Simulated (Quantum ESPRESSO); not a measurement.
## BaMn2P2: which magnetic order is lowest

Does BaMn2P2 prefer parallel or opposed moments, or none?

Method: LDA; plane waves with GBRV 1.5 LDA potentials, no spin-orbit coupling, in Quantum ESPRESSO 7.5.

**What experiment says.**

“Short- and long-range magnetic order in LaMnAsO” (2015, arxiv:1512.07085) quotes from earlier work for BaMn2P2 (literature sample): moment (ordered moment per Mn at low temperature) 4.2 ± 0.1 μB [literature value in a comparison table; exact low temperature not stated].

## Step 1: The structure

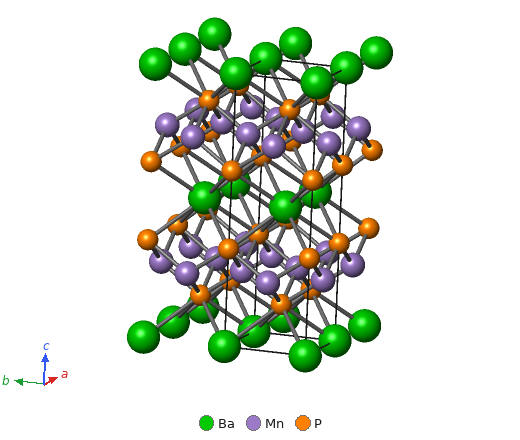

The starting structure, seen from a free direction (barium green, manganese light purple, phosphorus orange). 2×2×1 cells are drawn. This picture shows the conventional cell, with its axes. Some periodic images of atoms are drawn too.

Structure file:

```cif
data_structure
_symmetry_space_group_name_H-M 'I4/mmm'
_symmetry_Int_Tables_number 139
_cell_length_a 4.0370
_cell_length_b 4.0370
_cell_length_c 13.0610
_cell_angle_alpha 90.000
_cell_angle_beta 90.000
_cell_angle_gamma 90.000
_cell_volume 212.86
loop_
_atom_site_label
_atom_site_type_symbol
_atom_site_symmetry_multiplicity
_atom_site_Wyckoff_symbol
_atom_site_fract_x
_atom_site_fract_y
_atom_site_fract_z
_atom_site_occupancy
Ba1 Ba 2 a 0.00000 0.00000 0.00000 1
Mn1 Mn 4 d 0.00000 0.50000 0.25000 1
P1 P 4 e 0.00000 0.00000 0.35700 1
```

The cell comes from the Crystallography Open Database.

## Step 2: Run 1, typed as ferro ++

The signs are those of the starting moments on the seeded atoms, the atoms that are given a moment.

The input, pw.in:

```
&CONTROL
  calculation = 'scf'
  prefix = 'pwscf'
  outdir = './tmp'
  pseudo_dir = './pseudo'
  disk_io = 'nowf'
/
&SYSTEM
  ibrav = 0
  nat = 5
  ntyp = 3
  ecutwfc = 40
  ecutrho = 280
  nbnd = 38
  occupations = 'smearing'
  smearing = 'fd'
  degauss = 0.00734986
  nspin = 2
  starting_magnetization(1) = 0
  starting_magnetization(2) = 0.2333
  starting_magnetization(3) = 0
/
&ELECTRONS
  conv_thr = 1d-08
  electron_maxstep = 150
  mixing_beta = 0.3
/
ATOMIC_SPECIES
Ba    137.3270 ba_lda_v1.uspp.F.UPF
Mn     54.9380 mn_lda_v1.5.uspp.F.UPF
P      30.9738 p_lda_v1.5.uspp.F.UPF
CELL_PARAMETERS angstrom
  -2.0185000000    2.0185000000    6.5305000000
   2.0185000000   -2.0185000000    6.5305000000
   2.0185000000    2.0185000000   -6.5305000000
ATOMIC_POSITIONS crystal
Ba      0.0000000000    0.0000000000    0.0000000000
Mn      0.7500000000    0.2500000000    0.5000000000
Mn      0.2500000000    0.7500000000    0.5000000000
P       0.3570000000    0.3570000000    0.0000000000
P       0.6430000000    0.6430000000    0.0000000000
K_POINTS automatic
10 10 10 0 0 0
```

Started as:

```bash
$ OMP_NUM_THREADS=1 mpirun -n 4 pw.x -nk 4 -in pw.in > pw.out
```

Log:

```text
Program PWSCF v.7.5 starts

     Message from routine setup:
     using ibrav=0 with symmetry is DISCOURAGED, use correct ibrav instead

     K-points division:     npool     =       4
     Subspace diagonalization in iterative solution of the eigenvalue problem:

     G-vector sticks info
     --------------------
     sticks:   dense  smooth     PW     G-vecs:    dense   smooth      PW
     Sum        2957    1685    601                56809    24581    5149

     Using Slab Decomposition

     bravais-lattice index     =            0
     lattice parameter (alat)  =      13.4683  a.u.
     unit-cell volume          =     718.2250 (a.u.)^3
     number of atoms/cell      =            5
     number of atomic types    =            3
     number of electrons       =        50.00
     number of Kohn-Sham states=           38
     kinetic-energy cutoff     =      40.0000  Ry
     charge density cutoff     =     280.0000  Ry
     scf convergence threshold =      1.0E-08
     mixing beta               =       0.3000
     number of iterations used =            8  plain     mixing
     Exchange-correlation=  SLA  PZ   NOGX NOGC
                           (   1   1   0   0   0   0   0)

     celldm(1)=  13.468341  celldm(2)=   0.000000  celldm(3)=   0.000000
     celldm(4)=   0.000000  celldm(5)=   0.000000  celldm(6)=   0.000000

     crystal axes: (cart. coord. in units of alat)
               a(1) = (  -0.283213   0.283213   0.916286 )
               a(2) = (   0.283213  -0.283213   0.916286 )
               a(3) = (   0.283213   0.283213  -0.916286 )

     reciprocal axes: (cart. coord. in units 2 pi/alat)
               b(1) = ( -0.000000  1.765454  0.545681 )
               b(2) = (  1.765454 -0.000000  0.545681 )
               b(3) = (  1.765454  1.765454  0.000000 )

     PseudoPot. # 1 for Ba read from file:
     ba_lda_v1.uspp.F.UPF
     Pseudo is Ultrasoft + core correction, Zval = 10.0
     Generated by new atomic code, or converted to UPF format
     Using radial grid of  907 points,  7 beta functions with:
                l(1) =   0
                l(2) =   0
                l(3) =   1
                l(4) =   1
                l(5) =   2
                l(6) =   2
                l(7) =   3
     Q(r) pseudized with  6 coefficients,  rinner =    1.700   1.700   1.700
                                                       1.700   1.700   1.700
                                                       1.700

     PseudoPot. # 2 for Mn read from file:
     mn_lda_v1.5.uspp.F.UPF
     Pseudo is Ultrasoft + core correction, Zval = 15.0
     Generated by new atomic code, or converted to UPF format
     Using radial grid of  859 points,  6 beta functions with:
                l(1) =   0
                l(2) =   0
                l(3) =   1
                l(4) =   1
                l(5) =   2
                l(6) =   2
     Q(r) pseudized with  8 coefficients,  rinner =    0.950   0.950   0.950
                                                       0.950   0.950

     PseudoPot. # 3 for P  read from file:
     p_lda_v1.5.uspp.F.UPF
     Pseudo is Ultrasoft + core correction, Zval =  5.0
     Generated by new atomic code, or converted to UPF format
     Using radial grid of  903 points,  6 beta functions with:
                l(1) =   0
                l(2) =   0
                l(3) =   1
                l(4) =   1
                l(5) =   2
                l(6) =   2
     Q(r) pseudized with  8 coefficients,  rinner =    1.300   1.300   1.300
                                                       1.300   1.300

     atomic species   valence    mass     pseudopotential
     Ba               10.00   137.32700     Ba( 1.00)
     Mn               15.00    54.93800     Mn( 1.00)
     P                 5.00    30.97380     P ( 1.00)

     Starting magnetic structure
     atomic species   magnetization
     Ba              0.000
     Mn              0.233
     P               0.000

     16 Sym. Ops., with inversion, found

   Cartesian axes

     site n.     atom                  positions (alat units)
         1        Ba     tau(   1) = (   0.0000000   0.0000000   0.0000000  )
         2        Mn     tau(   2) = (   0.0000000   0.2832132   0.4581431  )
         3        Mn     tau(   3) = (   0.2832132   0.0000000   0.4581431  )
         4        P      tau(   4) = (  -0.0000000  -0.0000000   0.6542284  )
         5        P      tau(   5) = (   0.0000000   0.0000000   1.1783442  )

     number of k points=   102  Fermi-Dirac smearing, width (Ry)=  0.0073

     Number of k-points >= 100: set verbosity='high' to print them.

     Dense  grid:    56809 G-vectors     FFT dimensions: (  72,  72,  72)

     Smooth grid:    24581 G-vectors     FFT dimensions: (  60,  60,  60)

     Check: negative core charge=   -0.000025
     Generating pointlists ...
     new r_m :   0.1974 (alat units)  2.6592 (a.u.) for type    1
     new r_m :   0.1421 (alat units)  1.9138 (a.u.) for type    2
     new r_m :   0.1421 (alat units)  1.9138 (a.u.) for type    3

     Initial potential from superposition of free atoms

     starting charge      48.9869, renormalised to      50.0000

     negative rho (up, down):  5.009E-02 5.011E-02
     Starting wfcs are   47 randomized atomic wfcs

     Self-consistent Calculation

     iteration #  1     ecut=    40.00 Ry     beta= 0.30
     Davidson diagonalization with overlap
     ethr =  1.00E-02,  avg # of iterations =  3.9

     negative rho (up, down):  4.811E-02 4.814E-02

     total energy              =    -523.54673200 Ry
     estimated scf accuracy    <       1.81857549 Ry

     total magnetization       =     5.02 Bohr mag/cell
     absolute magnetization    =     5.36 Bohr mag/cell

     iteration #  2     ecut=    40.00 Ry     beta= 0.30
     Davidson diagonalization with overlap
     ethr =  3.64E-03,  avg # of iterations =  2.4

     negative rho (up, down):  4.774E-02 4.779E-02

     total energy              =    -523.56998609 Ry
     estimated scf accuracy    <       4.21835900 Ry

     total magnetization       =     3.90 Bohr mag/cell
     absolute magnetization    =     4.69 Bohr mag/cell

     iteration #  3     ecut=    40.00 Ry     beta= 0.30
     Davidson diagonalization with overlap
     ethr =  3.64E-03,  avg # of iterations =  1.4

     negative rho (up, down):  4.627E-02 4.639E-02

     total energy              =    -524.02385450 Ry
     estimated scf accuracy    <       0.14618410 Ry

     total magnetization       =     5.32 Bohr mag/cell
     absolute magnetization    =     5.74 Bohr mag/cell

     [... further iterations left out ...]

     iteration # 13     ecut=    40.00 Ry     beta= 0.30
     Davidson diagonalization with overlap
     ethr =  5.38E-09,  avg # of iterations =  3.8

     negative rho (up, down):  4.480E-02 4.478E-02

     total energy              =    -524.04713163 Ry
     estimated scf accuracy    <       0.00000206 Ry

     total magnetization       =     4.12 Bohr mag/cell
     absolute magnetization    =     4.69 Bohr mag/cell

     iteration # 14     ecut=    40.00 Ry     beta= 0.30
     Davidson diagonalization with overlap
     ethr =  4.11E-09,  avg # of iterations =  3.0

     negative rho (up, down):  4.480E-02 4.478E-02

     total energy              =    -524.04713732 Ry
     estimated scf accuracy    <       0.00000132 Ry

     total magnetization       =     4.09 Bohr mag/cell
     absolute magnetization    =     4.66 Bohr mag/cell

     iteration # 15     ecut=    40.00 Ry     beta= 0.30
     Davidson diagonalization with overlap
     ethr =  2.64E-09,  avg # of iterations =  2.3

     negative rho (up, down):  4.480E-02 4.478E-02

     total energy              =    -524.04713838 Ry
     estimated scf accuracy    <       0.00000001 Ry

     total magnetization       =     4.10 Bohr mag/cell
     absolute magnetization    =     4.67 Bohr mag/cell

     iteration # 16     ecut=    40.00 Ry     beta= 0.30
     Davidson diagonalization with overlap
     ethr =  2.80E-11,  avg # of iterations =  5.1

     negative rho (up, down):  4.480E-02 4.478E-02

     Magnetic moment per site  (integrated on atomic sphere of radius R)
     atom   1 (R=0.197)  charge=  7.8966  magn= -0.0129
     atom   2 (R=0.142)  charge= 13.1379  magn=  2.0459
     atom   3 (R=0.142)  charge= 13.1379  magn=  2.0459
     atom   4 (R=0.142)  charge=  3.0316  magn= -0.0871
     atom   5 (R=0.142)  charge=  3.0316  magn= -0.0871

     End of self-consistent calculation

     Number of k-points >= 100: set verbosity='high' to print the bands.

     the Fermi energy is     9.9303 ev

!    total energy              =    -524.04713839 Ry
     estimated scf accuracy    <          9.1E-09 Ry
     smearing contrib. (-TS)   =      -0.01198479 Ry
     internal energy E=F+TS    =    -524.03515360 Ry

     The total energy is F=E-TS. E is the sum of the following terms:
     one-electron contribution =    -370.26258954 Ry
     hartree contribution      =     203.14917086 Ry
     xc contribution           =     -91.82688063 Ry
     ewald contribution        =    -265.09485429 Ry

     total magnetization       =     4.10 Bohr mag/cell
     absolute magnetization    =     4.67 Bohr mag/cell

     convergence has been achieved in  16 iterations

=------------------------------------------------------------------------------=
   JOB DONE.
=------------------------------------------------------------------------------=
```

Elapsed: 3.6 min, on 4 MPI ranks of AMD EPYC 9R14 (Zen 4), shared host; peak memory 1.1 GiB; 14 min of CPU time.

Spin moment in the atom's sphere by atom:

```csv
atom,spin moment in the atom's sphere (μB)
Ba1,-0.01
Mn2,2.05
Mn3,2.05
P4,-0.09
P5,-0.09
```

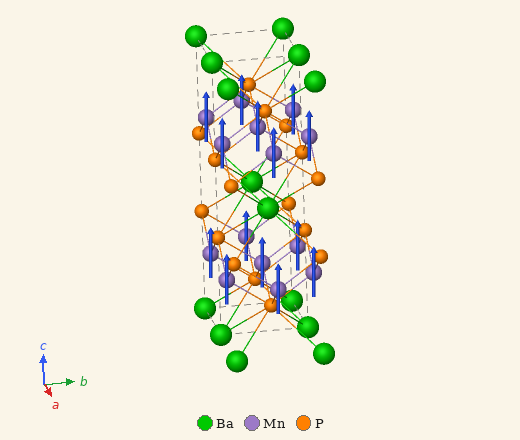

Spin moment in the atom's sphere as arrows, the longest 2.05 μB. Up and down stand for the sign. Arrows give size and sign along the axis of quantisation, drawn up and down the page. 2×1×1 conventional cells are drawn. Some periodic images of atoms are drawn too.

Read from the output:

| Item | Value |
| --- | --- |
| smearing term TS | 0.1631 eV |
| magnetization | 4.103 μB |
| absolute magnetization | 4.673 μB |
| final state | ferromagnetic |

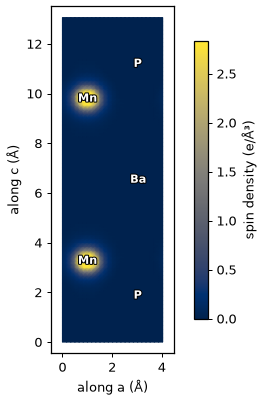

Spin density in the ac plane of the conventional cell at fractional y = 0.000, with atoms of Ba and Mn and P within 0.2 Å of it. The map starts off the cell's origin, so that atoms lie inside it.

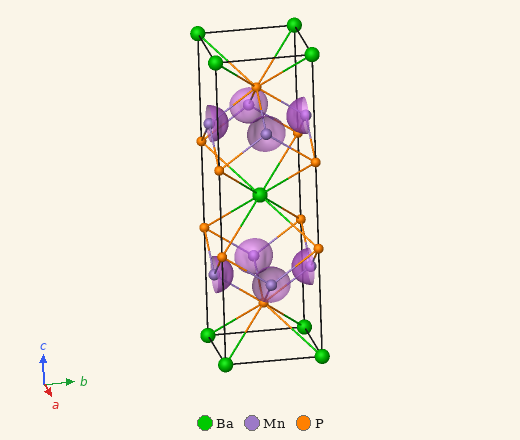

Surface of spin density = 0.25 e/Å³, which holds about 70 % of the integral of its size.

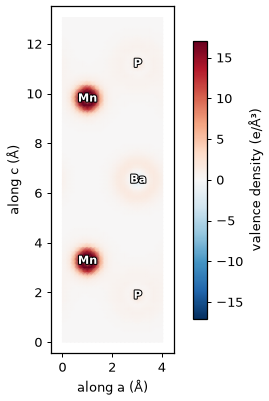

Valence density in the ac plane of the conventional cell at fractional y = 0.000, with atoms of Ba and Mn and P within 0.2 Å of it. It is the smooth field of the valence electrons, not physical close to the nuclei. The map starts off the cell's origin, so that atoms lie inside it.

(Part 1 of 2 ends here.)

[Logs and program files are shortened in this print: banners, set-up blocks, solver, clock and traceback lines can be left out without a mark of their own.]

[Logs are printed without paths, hosts, clocks, repeated set-up lines and the standing remarks that a program may print on its own settings, such as how far it seeks lower states.]

[Hosts, paths, dates, database ids (printed as entryN), source tags and the programs' standing remarks are cut or masked in the printed files.]

[Where a cell is said to come from a database of computed structures, the database is the Materials Project.]
